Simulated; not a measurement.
Input file:

```
crystal:
  lattice:
    - [6.9221257281, 0.0, 0.0]
    - [-3.461062864, 5.9947367287, 0.0]
    - [0.0, 0.0, 6.15463623]
  atoms:
    - { symbol: V, position: [0.0, 0.0, 0.5], spin: 2.0 }
    - { symbol: V, position: [0.0, 0.0, 0.0], spin: 2.0 }
    - { symbol: Tl, position: [0.66666667, 0.33333333, 0.25] }
    - { symbol: Tl, position: [0.33333333, 0.66666667, 0.75] }
    - { symbol: Cl, position: [0.32532104, 0.16266052, 0.75] }
    - { symbol: Cl, position: [0.67467896, 0.83733948, 0.25] }
    - { symbol: Cl, position: [0.83733948, 0.16266052, 0.75] }
    - { symbol: Cl, position: [0.16266052, 0.83733948, 0.25] }
    - { symbol: Cl, position: [0.83733948, 0.67467896, 0.75] }
    - { symbol: Cl, position: [0.16266052, 0.32532104, 0.25] }
magnetization:
  spin_polarized: true
basis:
  ecutwfc: 500
  fft_grid_basis: typed
kpoints:
  mp_grid: { grid: [6, 6, 4] }
hamiltonian:
  xc: r2scan
  pseudopotentials: { kind: paw }
scf:
  occupations: { method: gaussian, width: 0.05 }
output:
  forces: true
  stress: true
  eigenvalues: true
  bader: true
  write_density: true
  volumetric_format: npy
  populations: true
  elf: true
```

Launched as:

```sh
dft run input.yaml --threads 2 --pin off --max-ram 4096MiB --backend cpu --events-out ev --progress --plain --runs-dir out
```

The picture shows the conventional cell (a = 6.92 Å, b = 6.92 Å, c = 6.15 Å, α = 90.00°, β = 90.00°, γ = 120.00°).

Space group P6_3/mmc; spin-polarised. Net moment 6.0 μB in the 10-atom cell of the calculation; other magnetic orders weren't tried. Another magnetic order may lie lower. The cell comes from a database of computed structures, not from a measurement.

All numbers below come from DFT r2SCAN, scalar-relativistic, plane waves, PAW.

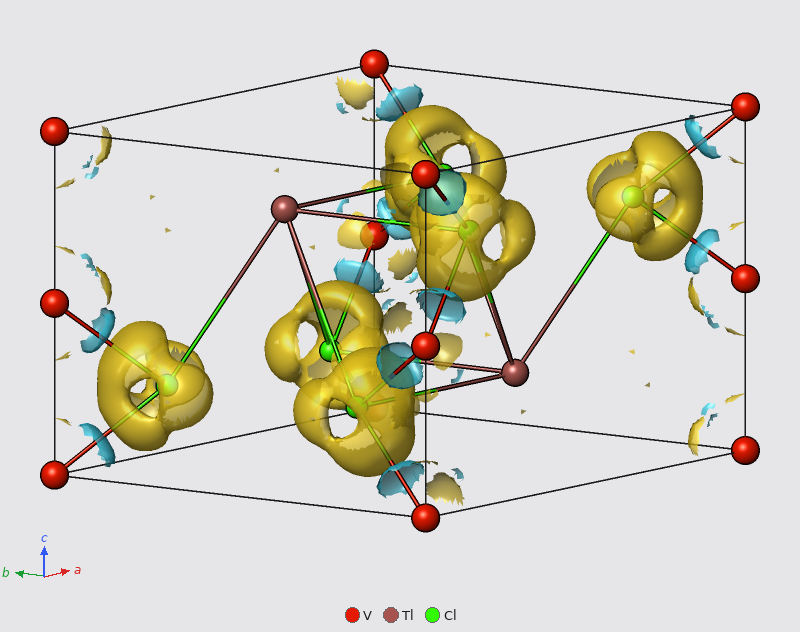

TlVCl₃. Deformation density (self-consistent density less superposed neutral spherical atoms): yellow surfaces at +0.03 and cyan ones at −0.03 e/Å³, in the conventional cell seen at an oblique angle (the regions close to the nuclei are left out). Cores are masked to 0.9 Å (V), 0.9 Å (Tl) and 0.7 Å (Cl).

Core electrons are frozen (PAW), so the fields are smoothed inside the atomic spheres.

### Describe the bonding charge.

Cl–V (2.48 Å): Δρ is +0.02 e/Å³ at the midpoint.
- V–V (3.08 Å): Δρ is −0.03 e/Å³ at the midpoint.
- Over the whole cell, outside the masked cores, the largest gain, 0.09 e/Å³, lies 0.9 Å from a chlorine nucleus and 1.6 Å from a vanadium one, and the largest loss lies at the edge of the masked core of V.
- The rearranged charge, half the integral of |Δρ|, is about 0.21 e an atom.
- Bader charges: V +1.40, Tl +0.82 and Cl −0.74 e.

The SCF state may not be the lowest one: other magnetic or orbital orders weren't excluded.

The run took 3.8 min on 2 threads of Arm Neoverse N1, with other jobs on the host, peak memory 1.4 GiB.
